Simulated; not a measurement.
Geometry relaxation, with input and output: Sn12RuO4 (part 1 of 3)

The run: geometry relaxation of Sn12RuO4 (slab, 17 atoms in the cell). Method and program: DFT PBE+D3(BJ), scalar-relativistic, plane waves, PAW, no spin polarisation.

The structure derives from an entry of the Crystallography Open Database. The input holds or restrains some coordinates. Forces given for the steps count only the free coordinates. It belongs to a series of runs on one base structure; here: 1 RuO4 a cell, tilted, over a hollow Sn-Sn-Sn site.

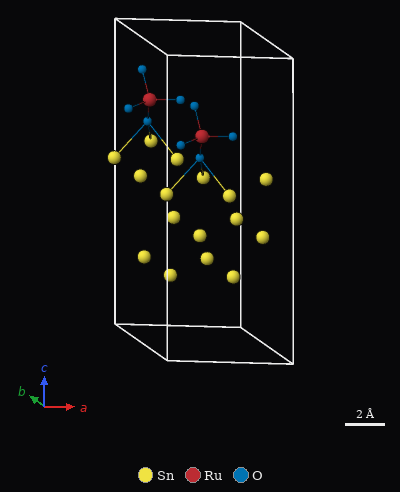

**Figure 1.** The starting structure (ball-and-stick view of the cell of the calculation, with the vacuum cut short, seen slightly off an axis). An atom can appear more than once, as a periodic image.

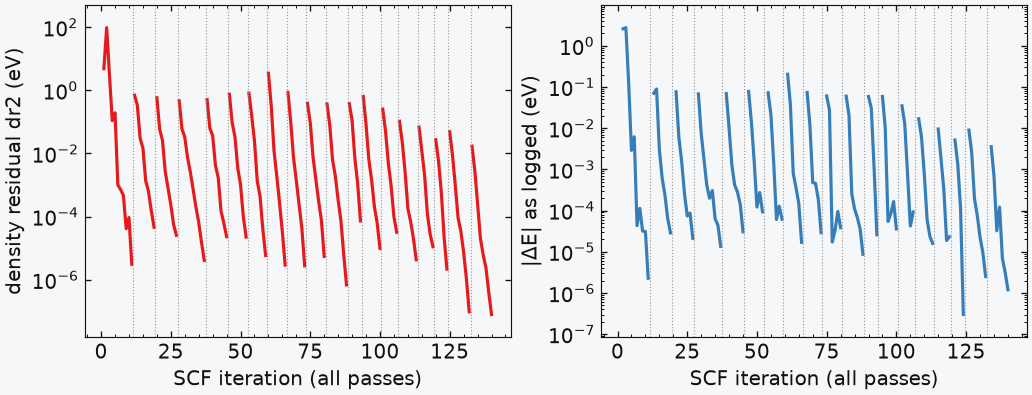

**Figure 2.** Convergence of the self-consistent field: density residual dr2 and size of the energy change against the SCF iteration. The dotted lines part the SCF passes of the relaxation: geometry steps, rejected trials and re-solves on a re-selected basis. The 19 passes take 5 to 11 iterations each, 140 in all.

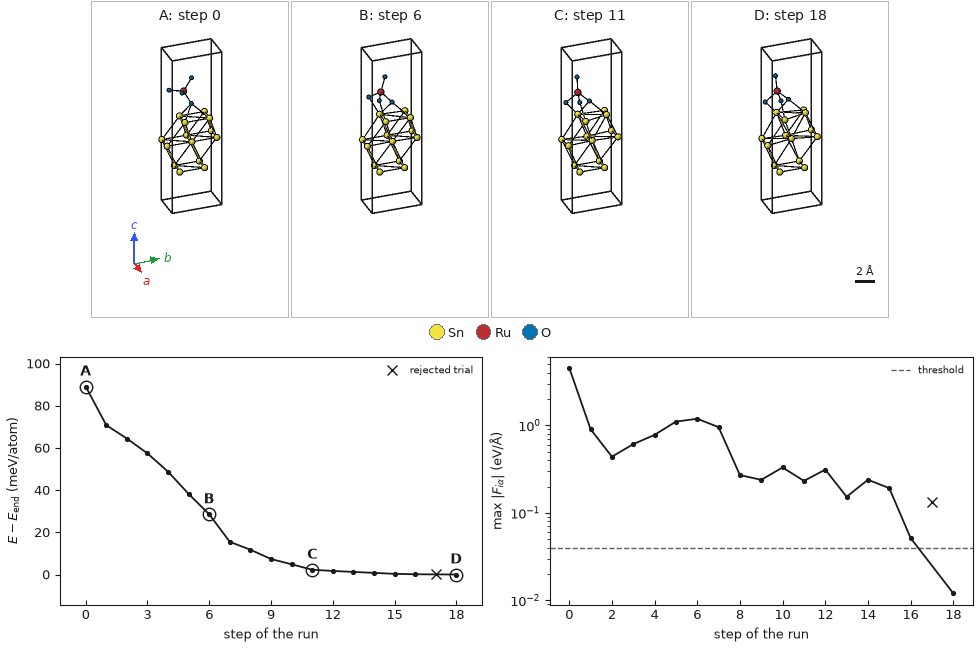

**Figure 3.** Frames of the restrained relaxation (ball-and-stick view of the cell of the calculation, with the vacuum cut short (origin shifted), seen slightly off an axis) above the curves, on which the letters mark them (the first geometry is step 0 here and step 1 in the log).

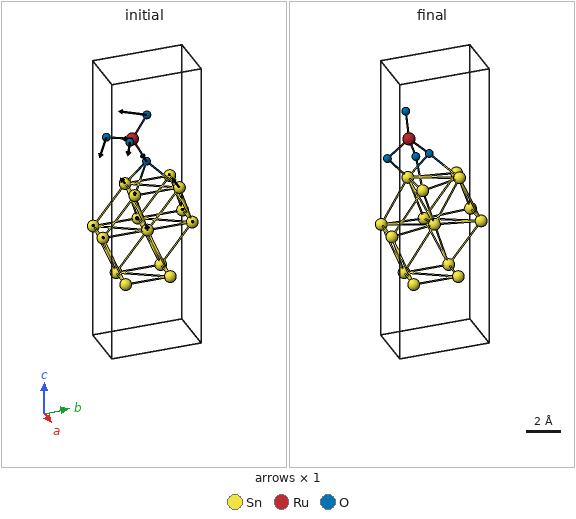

**Figure 4.** Before (left) and after (right) the restrained relaxation, at one scale (ball-and-stick view of the cell of the calculation, with the vacuum cut short (origin shifted), seen slightly off an axis). The black arrows give the displacements, at true length. O16 moves most: 1.75 Å. By element the largest moves are O 1.75 Å, Sn 0.75 Å, Ru 0.73 Å. The lattice vectors keep their values. Among the contacts that change: Sn12–O17 3.615 → 2.307 Å, Sn11–O17 3.453 → 2.224 Å, Sn9–O14 3.349 → 2.125 Å, Sn9–O15 2.558 → 3.214 Å. New bonds form: Sn11–O17 (3.45 → 2.22 Å), Sn12–O17 (3.61 → 2.31 Å), Sn9–O14 (3.35 → 2.12 Å). Among the angles that change: O15–Ru13–O17 109.5° → 83.1°, Sn10–O15–Ru13 160.8° → 137.0°, O14–Ru13–O16 109.5° → 126.6°. After 18 geometry steps the energy has fallen by 89.1 meV per atom. The largest force component goes from 4.6 to 0.012 eV/Å. The line search rejected the trial step at point 17 (counted from 0) and went back. (Atoms are counted from 1 in the order of the input.)

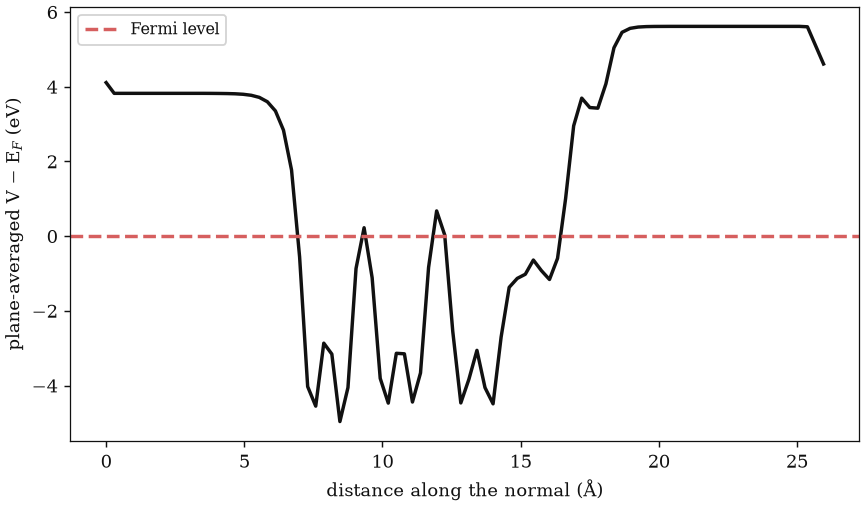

**Figure 5.** Plane average of the electrostatic potential energy of an electron across the cell, from the Fermi level. The vacuum level lies 5.62 eV above the Fermi level on the upper side and 3.82 eV on the lower.

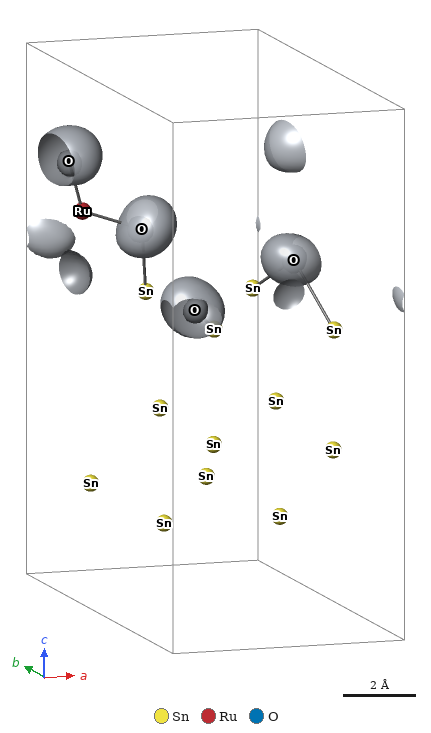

**Figure 6.** Isosurface of the ELF at 0.7 (grey), seen at an oblique angle. Core shells and regions of very low density are left out. Sticks mark near contacts. Profiles from the grid: Ru–O (1.67 Å): the ELF is about 0.40 at the midpoint. Sn–O (2.12 Å): the ELF is about 0.25 at the midpoint. The fields are those of the smooth PAW valence density.

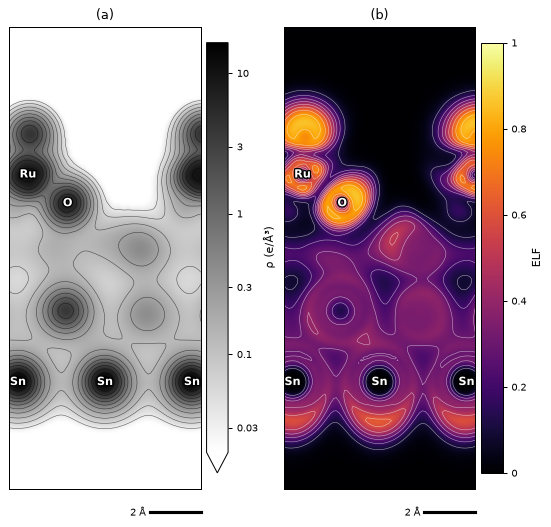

**Figure 7.** (a) valence pseudo-density; (b) ELF on the (100) plane of the calculation cell, a cut from vacuum to vacuum. Atoms in the plane: Sn, Ru and O. Ru–O (1.93 Å): ρ is about 1 e/Å³ halfway; the ELF is about 0.25 at the midpoint. The density dies away to nearly zero in the vacuum. The strong features right at Ru lie inside the PAW spheres (semicore, d or f shells) and say nothing about bonding.

The input and output of the run follow.

## Input
```yaml
crystal:
  lattice:
    - [6.513282556, 0.0, 0.0]
    - [-3.256641278, 6.0107644537, 0.0]
    - [0.0, 0.0, 26.2515561057]
  atoms:
    - { symbol: Sn, position: [0.14677444, 0.29354888, 0.3047438395] }
    - { symbol: Sn, position: [0.14677444, 0.79354888, 0.3047438395] }
    - { symbol: Sn, position: [0.64677444, 0.29354888, 0.3047438395] }
    - { symbol: Sn, position: [0.64677444, 0.79354888, 0.3047438395] }
    - { symbol: Sn, position: [0.3060447175, 0.6120894349, 0.4011028482] }
    - { symbol: Sn, position: [0.3060447175, 0.1120894349, 0.4011028482] }
    - { symbol: Sn, position: [0.8060447175, 0.6120894349, 0.4011028482] }
    - { symbol: Sn, position: [0.8060447175, 0.1120894349, 0.4011028482] }
    - { symbol: Sn, position: [0.4671793022, 0.9343586044, 0.4975619456] }
    - { symbol: Sn, position: [0.4671793022, 0.4343586044, 0.4975619456] }
    - { symbol: Sn, position: [0.9671793022, 0.9343586044, 0.4975619456] }
    - { symbol: Sn, position: [0.9671793022, 0.4343586044, 0.4975619456] }
    - { symbol: Ru, position: [0.2561475812, -0.0469903768, 0.6174595999] }
    - { symbol: O, position: [0.4706415487, -0.1216756293, 0.6242668154] }
    - { symbol: O, position: [0.3005126356, 0.1010252711, 0.5623200115] }
    - { symbol: O, position: [0.2634753549, 0.1135032282, 0.668108026] }
    - { symbol: O, position: [-0.0100235245, -0.2808008358, 0.615147356] }
basis:
  ecutwfc: 420
kpoints:
  mp_grid: { grid: [3, 3, 1] }
hamiltonian:
  xc: pbe
  dispersion: d3bj
scf:
  occupations: { method: gaussian, width: 0.1 }
output:
  forces: true
  eigenvalues: true
  write_density: true
  write_potential: true
  elf: true
  volumetric_format: npy
relax:
  adjacent_minimum: "off"
  f_tol: 0.04
  max_steps: 100
  constraints: [{ sites: [0, 1, 2, 3] }]
efield:
  axis: 3
  dipole_correction: true
  ramp_width: 0.04
```

Launch command:
```bash
dft run input.yaml --threads 4 --pin off --max-ram 10240MiB --backend cpu --events-out ev --progress --plain --runs-dir out
```

## The program's output
```
Engine: dft, x86_64-unknown-linux-gnu
Pseudopotentials: kind: paw
Pseudopotential: Sn, paw, valence charge 14, recommended cutoff 420 eV (normal), Sn.paw
Pseudopotential: Ru, paw, valence charge 16, recommended cutoff 420 eV (normal), Ru.paw
Pseudopotential: O, paw, valence charge 6, recommended cutoff 420 eV (normal), O.paw
Functional definition: PBE
  parameter kappa = 0.804
  parameter beta = 0.06672455060314922
  exchange = pbe_x(kappa = kappa, mu = beta*pi^2/3)
  correlation = pbe_c(beta = beta)
Crystal: 17 atoms, lattice volume = 1027.743 Å³
Basis set: ecut = 420 eV, 20101 PW (Γ), exchange–correlation on 90×96×360 points (8 copies of the dense FFT grid, shifted against one another)
Bands: 125, of which v1, the nominal top of the filled ones, is band 104 counted from 1 (103 counted from 0)
Symmetry: 1 space group operations
Space group: P1 (ITA 1), of the structure as read, at distance tolerance 1.0e-4 Å
k-points: 5 of 9 (time reversal used)
Non-local potential: Sn, projectors of the file, l = 0: 2, l = 1: 2, l = 2: 2, l = 3: 2
Non-local potential: Ru, projectors of the file, l = 0: 3, l = 1: 2, l = 2: 2, l = 3: 1
Non-local potential: O, projectors of the file, l = 0: 2, l = 1: 2, l = 2: 1
PAW form: soft (Blöchl's): semilocal exchange-correlation on the pseudo side does not see the compensation charge
PAW one-centre angular grid: Sn, 590 points (default); XC on 64 Gauss nodes
PAW one-centre angular grid: Ru, 590 points (default); XC on 64 Gauss nodes
PAW one-centre angular grid: O, 110 points (default); XC on 64 Gauss nodes
Initial density: superposition of atomic densities (neutral atoms: chi_scale 0, normalization atom), corrected by the library's trained network
Initial wavefunctions: pseudopotential atomic-orbital guess
Functional: x = pbe(κ = 0.804, μ = 0.2195149727645171), c = pbe(β = 0.06672455060314922)
SCF iter   1: F=—  HF=-80434.838184 eV  |F-HF|=—  |Δ(HF+E_count)|=         —  Δρ=8.85e-3  dr2=4.85e0  ethr=1.77e-3  p=-0.558 e·Å  D=-9.82e-2 V/Å  ΔV_dip=2.58 eV  dr2_dipole=1.34e0  V_vac-E_F(+/−)=6.48/3.90 eV  ⟨swp⟩=8.0  Hψ=2632  notcnv=0
efield: sawtooth ramp at fractional position 0.9664 (placed from the atoms, in the widest stretch of the axis that holds none; the zero of the levels goes with the place), width 0.0400; the density the first Hamiltonian is built on has a dipole p = -0.558 e·Å; the dipole correction subtracts the counter field D = -9.82e-2 V/Å, which shifts the + side's vacuum level by +2.58 eV against the − side's; the planar-averaged density in the ramp window peaks in size at 3.0e-5 e/Å³
preconditioner: auto → LDOS  [metal: Δε(μ)=0.094 eV  Ē_g=17.490 eV  σ=0.100 eV  W_gap=0.49  n_scr=156 (ndim 8)  ℏωp=16.4 eV  f_vac=0.587  D(μ)=4.59/eV (n_scr^D=6)  β→1.0]
SCF iter   2: F=—  HF=-80437.430651 eV  |F-HF|=—  |Δ(HF+E_count)|=    2.59e0  Δρ=3.74e-2  dr2=9.71e1  ethr=1.77e-3  p=-0.242 e·Å  D=-4.25e-2 V/Å  ΔV_dip=1.12 eV  dr2_dipole=3.46e1  V_vac-E_F(+/−)=5.40/4.28 eV  ⟨swp⟩=3.0  Hψ=953  notcnv=0  defer=58  recentre
SCF iter   3: F=—  HF=-80434.660350 eV  |F-HF|=—  |Δ(HF+E_count)|=    2.77e0  Δρ=6.85e-3  dr2=3.07e0  ethr=1.77e-3  p=-0.529 e·Å  D=-9.32e-2 V/Å  ΔV_dip=2.45 eV  dr2_dipole=8.83e-1  V_vac-E_F(+/−)=6.23/3.78 eV  ⟨swp⟩=2.0  Hψ=894  notcnv=0  defer=34
SCF iter   4: F=—  HF=-80434.536421 eV  |F-HF|=—  |Δ(HF+E_count)|=   1.24e-1  Δρ=2.19e-3  dr2=1.10e-1  ethr=1.47e-3  p=-0.470 e·Å  D=-8.28e-2 V/Å  ΔV_dip=2.17 eV  dr2_dipole=1.52e-2  V_vac-E_F(+/−)=5.90/3.73 eV  ⟨swp⟩=1.0  Hψ=720  notcnv=0  defer=48
SCF iter   5: F=—  HF=-80434.533519 eV  |F-HF|=—  |Δ(HF+E_count)|=   2.90e-3  Δρ=1.80e-3  dr2=1.94e-1  ethr=5.29e-5  p=-0.464 e·Å  D=-8.18e-2 V/Å  ΔV_dip=2.15 eV  dr2_dipole=6.54e-2  V_vac-E_F(+/−)=5.91/3.76 eV  ⟨swp⟩=2.0  Hψ=738  notcnv=0  defer=58
SCF iter   6: F=—  HF=-80434.527323 eV  |F-HF|=—  |Δ(HF+E_count)|=   6.20e-3  Δρ=2.79e-4  dr2=1.02e-3  ethr=5.29e-5  p=-0.479 e·Å  D=-8.44e-2 V/Å  ΔV_dip=2.22 eV  dr2_dipole=1.84e-5  V_vac-E_F(+/−)=5.92/3.71 eV  ⟨swp⟩=1.0  Hψ=565  notcnv=0  defer=58
SCF iter   7: F=—  HF=-80434.527280 eV  |F-HF|=—  |Δ(HF+E_count)|=   4.32e-5  Δρ=1.90e-4  dr2=7.17e-4  ethr=4.91e-7  p=-0.479 e·Å  D=-8.44e-2 V/Å  ΔV_dip=2.22 eV  dr2_dipole=9.82e-5  V_vac-E_F(+/−)=5.93/3.71 eV  ⟨swp⟩=2.0  Hψ=1003  notcnv=0  defer=55
SCF iter   8: F=—  HF=-80434.527394 eV  |F-HF|=—  |Δ(HF+E_count)|=   1.14e-4  Δρ=1.33e-4  dr2=4.68e-4  ethr=3.45e-7  p=-0.480 e·Å  D=-8.45e-2 V/Å  ΔV_dip=2.22 eV  dr2_dipole=1.24e-4  V_vac-E_F(+/−)=5.93/3.71 eV  ⟨swp⟩=1.2  Hψ=566  notcnv=0  defer=55
SCF iter   9: F=—  HF=-80434.527426 eV  |F-HF|=—  |Δ(HF+E_count)|=   3.17e-5  Δρ=5.36e-5  dr2=4.13e-5  ethr=2.25e-7  p=-0.481 e·Å  D=-8.47e-2 V/Å  ΔV_dip=2.22 eV  dr2_dipole=4.22e-6  V_vac-E_F(+/−)=5.93/3.71 eV  ⟨swp⟩=1.8  Hψ=569  notcnv=0  defer=55
SCF iter  10: F=—  HF=-80434.527457 eV  |F-HF|=—  |Δ(HF+E_count)|=   3.13e-5  Δρ=3.74e-5  dr2=9.32e-5  ethr=1.92e-8  p=-0.481 e·Å  D=-8.47e-2 V/Å  ΔV_dip=2.22 eV  dr2_dipole=2.92e-5  V_vac-E_F(+/−)=5.93/3.71 eV  ⟨swp⟩=25.4  Hψ=6960  notcnv=0
SCF iter  11: F=-80434.527460 eV  HF=-80434.527459 eV  |F-HF|=1.09e-6  |Δ(HF+E_count)|=   2.28e-6  Δρ=1.47e-5  dr2=3.10e-6  ethr=1.92e-8  p=-0.481 e·Å  D=-8.46e-2 V/Å  ΔV_dip=2.22 eV  dr2_dipole=6.44e-8  V_vac-E_F(+/−)=5.93/3.71 eV  ⟨swp⟩=14.4  Hψ=5571  notcnv=0
SCF 1 converged in 11 iterations: F = -80434.527460 eV  dr2 = 3.10e-6
  greatest PAW one-centre occupation: 0.997 electrons in one spin orbital (limit 2), on the Ru atom at site 12 (counted from 0), in its partial waves of l = 0
relax step   1: F+E_penalty+E_count = -80434.52746026 eV  Δ(F+E_penalty+E_count) = +0.000e0 eV  max|allowed force component| = 4.559e0 eV/Å  Δτ_max = 0.0000 Å  (11 SCF iters, dr2 threshold 4.00e-5 eV, accepted)
Initial density: handed on by an earlier stage of this run
Initial wavefunctions: those handed on with the density
iter 1 solved again at ethr=3.36e-4 eV; its pass at ethr=3.10e-3 eV (dr2=6.99e-1 eV) is discarded
SCF iter   1: F=—  HF=-80435.002100 eV  |F-HF|=—  |Δ(HF+E_count)|=         —  Δρ=8.50e-3  dr2=6.97e-1  ethr=3.36e-4  p=-0.481 e·Å  D=-8.46e-2 V/Å  ΔV_dip=2.22 eV  dr2_dipole=1.91e-2  V_vac-E_F(+/−)=5.98/3.76 eV  ⟨swp⟩=1.0  Hψ=2349  notcnv=0  defer=34
efield: sawtooth ramp at fractional position 0.9664 (handed on by an earlier solve), width 0.0400; the density the first Hamiltonian is built on has a dipole p = -0.481 e·Å; the dipole correction subtracts the counter field D = -8.46e-2 V/Å, which shifts the + side's vacuum level by +2.22 eV against the − side's; the planar-averaged density in the ramp window peaks in size at 3.8e-7 e/Å³
preconditioner: auto → LDOS  [insulator: Δε(μ)=0.236 eV  Ē_g=17.368 eV  σ=0.100 eV  W_gap=0.59  n_scr=156 (ndim 8)  ℏωp=16.4 eV  f_vac=0.586  D(μ)=8.34/eV (n_scr^D=40)  ε∞_Penn≈1.9  β→1.0]
SCF iter   2: F=—  HF=-80434.931383 eV  |F-HF|=—  |Δ(HF+E_count)|=   7.07e-2  Δρ=5.74e-3  dr2=3.36e-1  ethr=3.35e-4  p=-0.469 e·Å  D=-8.25e-2 V/Å  ΔV_dip=2.17 eV  dr2_dipole=3.19e-2  V_vac-E_F(+/−)=5.93/3.76 eV  ⟨swp⟩=3.0  Hψ=1218  notcnv=0  defer=34
SCF iter   3: F=—  HF=-80434.841924 eV  |F-HF|=—  |Δ(HF+E_count)|=   8.95e-2  Δρ=1.37e-3  dr2=3.01e-2  ethr=1.61e-4  p=-0.486 e·Å  D=-8.56e-2 V/Å  ΔV_dip=2.25 eV  dr2_dipole=4.80e-4  V_vac-E_F(+/−)=5.95/3.71 eV  ⟨swp⟩=2.2  Hψ=1250  notcnv=0  defer=53
SCF iter   4: F=—  HF=-80434.838855 eV  |F-HF|=—  |Δ(HF+E_count)|=   3.07e-3  Δρ=5.45e-4  dr2=1.48e-2  ethr=1.45e-5  p=-0.479 e·Å  D=-8.44e-2 V/Å  ΔV_dip=2.22 eV  dr2_dipole=3.04e-3  V_vac-E_F(+/−)=5.94/3.73 eV  ⟨swp⟩=2.0  Hψ=1045  notcnv=0  defer=56
SCF iter   5: F=—  HF=-80434.838235 eV  |F-HF|=—  |Δ(HF+E_count)|=   6.19e-4  Δρ=3.28e-4  dr2=1.35e-3  ethr=7.09e-6  p=-0.483 e·Å  D=-8.50e-2 V/Å  ΔV_dip=2.23 eV  dr2_dipole=3.44e-6  V_vac-E_F(+/−)=5.94/3.71 eV  ⟨swp⟩=2.0  Hψ=625  notcnv=0  defer=56
SCF iter   6: F=—  HF=-80434.838477 eV  |F-HF|=—  |Δ(HF+E_count)|=   2.41e-4  Δρ=1.85e-4  dr2=6.23e-4  ethr=6.49e-7  p=-0.482 e·Å  D=-8.49e-2 V/Å  ΔV_dip=2.23 eV  dr2_dipole=1.48e-5  V_vac-E_F(+/−)=5.94/3.71 eV  ⟨swp⟩=2.0  Hψ=747  notcnv=0  defer=56
SCF iter   7: F=—  HF=-80434.838540 eV  |F-HF|=—  |Δ(HF+E_count)|=   6.35e-5  Δρ=9.88e-5  dr2=1.52e-4  ethr=2.99e-7  p=-0.483 e·Å  D=-8.50e-2 V/Å  ΔV_dip=2.23 eV  dr2_dipole=2.08e-5  V_vac-E_F(+/−)=5.94/3.70 eV  ⟨swp⟩=2.0  Hψ=711  notcnv=0  defer=56
SCF iter   8: F=-80434.838584 eV  HF=-80434.838569 eV  |F-HF|=1.48e-5  |Δ(HF+E_count)|=   2.88e-5  Δρ=5.48e-5  dr2=4.56e-5  ethr=4.81e-8  p=-0.482 e·Å  D=-8.49e-2 V/Å  ΔV_dip=2.23 eV  dr2_dipole=6.01e-6  V_vac-E_F(+/−)=5.93/3.70 eV  ⟨swp⟩=22.4  Hψ=6749  notcnv=0
SCF 2 converged in 8 iterations: F = -80434.838584 eV  dr2 = 4.56e-5
relax step   2: F+E_penalty+E_count = -80434.83858381 eV  Δ(F+E_penalty+E_count) = -3.111e-1 eV  max|allowed force component| = 9.050e-1 eV/Å  Δτ_max = 0.1920 Å  (8 SCF iters, dr2 threshold 1.00e-4 eV, accepted)
[... from here on the SCF iterations and repeated set-up lines of each step are left out, up to the last step ...]
SCF 3 converged in 8 iterations: F = -80434.946345 eV  dr2 = 2.56e-5
```

Run time: the PBE+D3(BJ) relaxation behind this (17 atoms in its input) took 2.8 min of wall time on 4 threads of AMD EPYC 9R45 (Zen 5), with a peak memory of 2.8 GiB. The host was shared, so the time is rough. The program was a development build.
